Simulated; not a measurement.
# The band structure of HfO₂

HfO₂, cubic, space group Fm3̄m (No. 225); a = 5.115 Å. The plot shows bands calculated with the r²SCAN functional (a plane-wave cutoff of 500 eV and 8 × 8 × 8 k-points). Dots are the computed points. Zero is the top of the valence band.

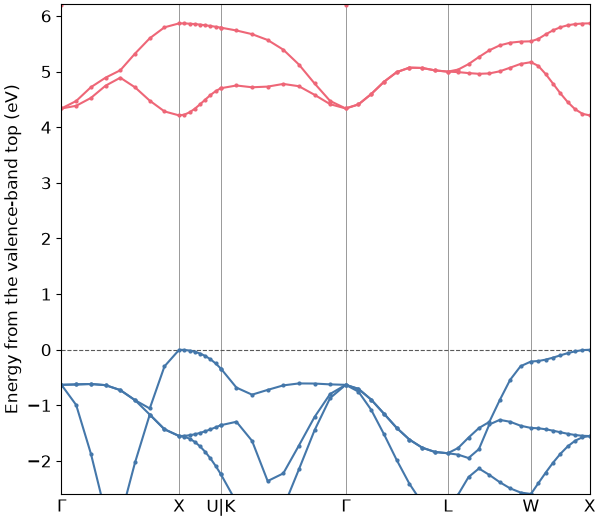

Both band edges lie at X on this path. The gap is 4.21 eV and direct on this path, to within 0.01 eV. The run leaves out spin–orbit coupling, which for Hf splits and shifts bands noticeably. Pure HfO₂ takes this form only at high temperature.

| point | highest filled (eV) | lowest empty (eV) | difference (eV) |
| --- | --- | --- | --- |
| Γ | −0.63 | 4.34 | 4.97 |
| X | 0.00 | 4.21 | 4.21 |
| U | −0.34 | 4.70 | 5.04 |
| K | −0.34 | 4.70 | 5.04 |
| L | −1.86 | 5.00 | 6.86 |
| W | −0.21 | 5.17 | 5.38 |

What the underlying runs cost (r2SCAN, HfO2, 3 atoms, k-mesh 8×8×8, cutoff 500 eV), all on 2 threads of Arm Neoverse V2, shared host:

| run | dense mesh | wall time |
| --- | --- | --- |
| SCF | – | 2.1 s |
| SCF, dense-mesh levels and bands, from a saved state | 18×18×18 | 6.7 s |
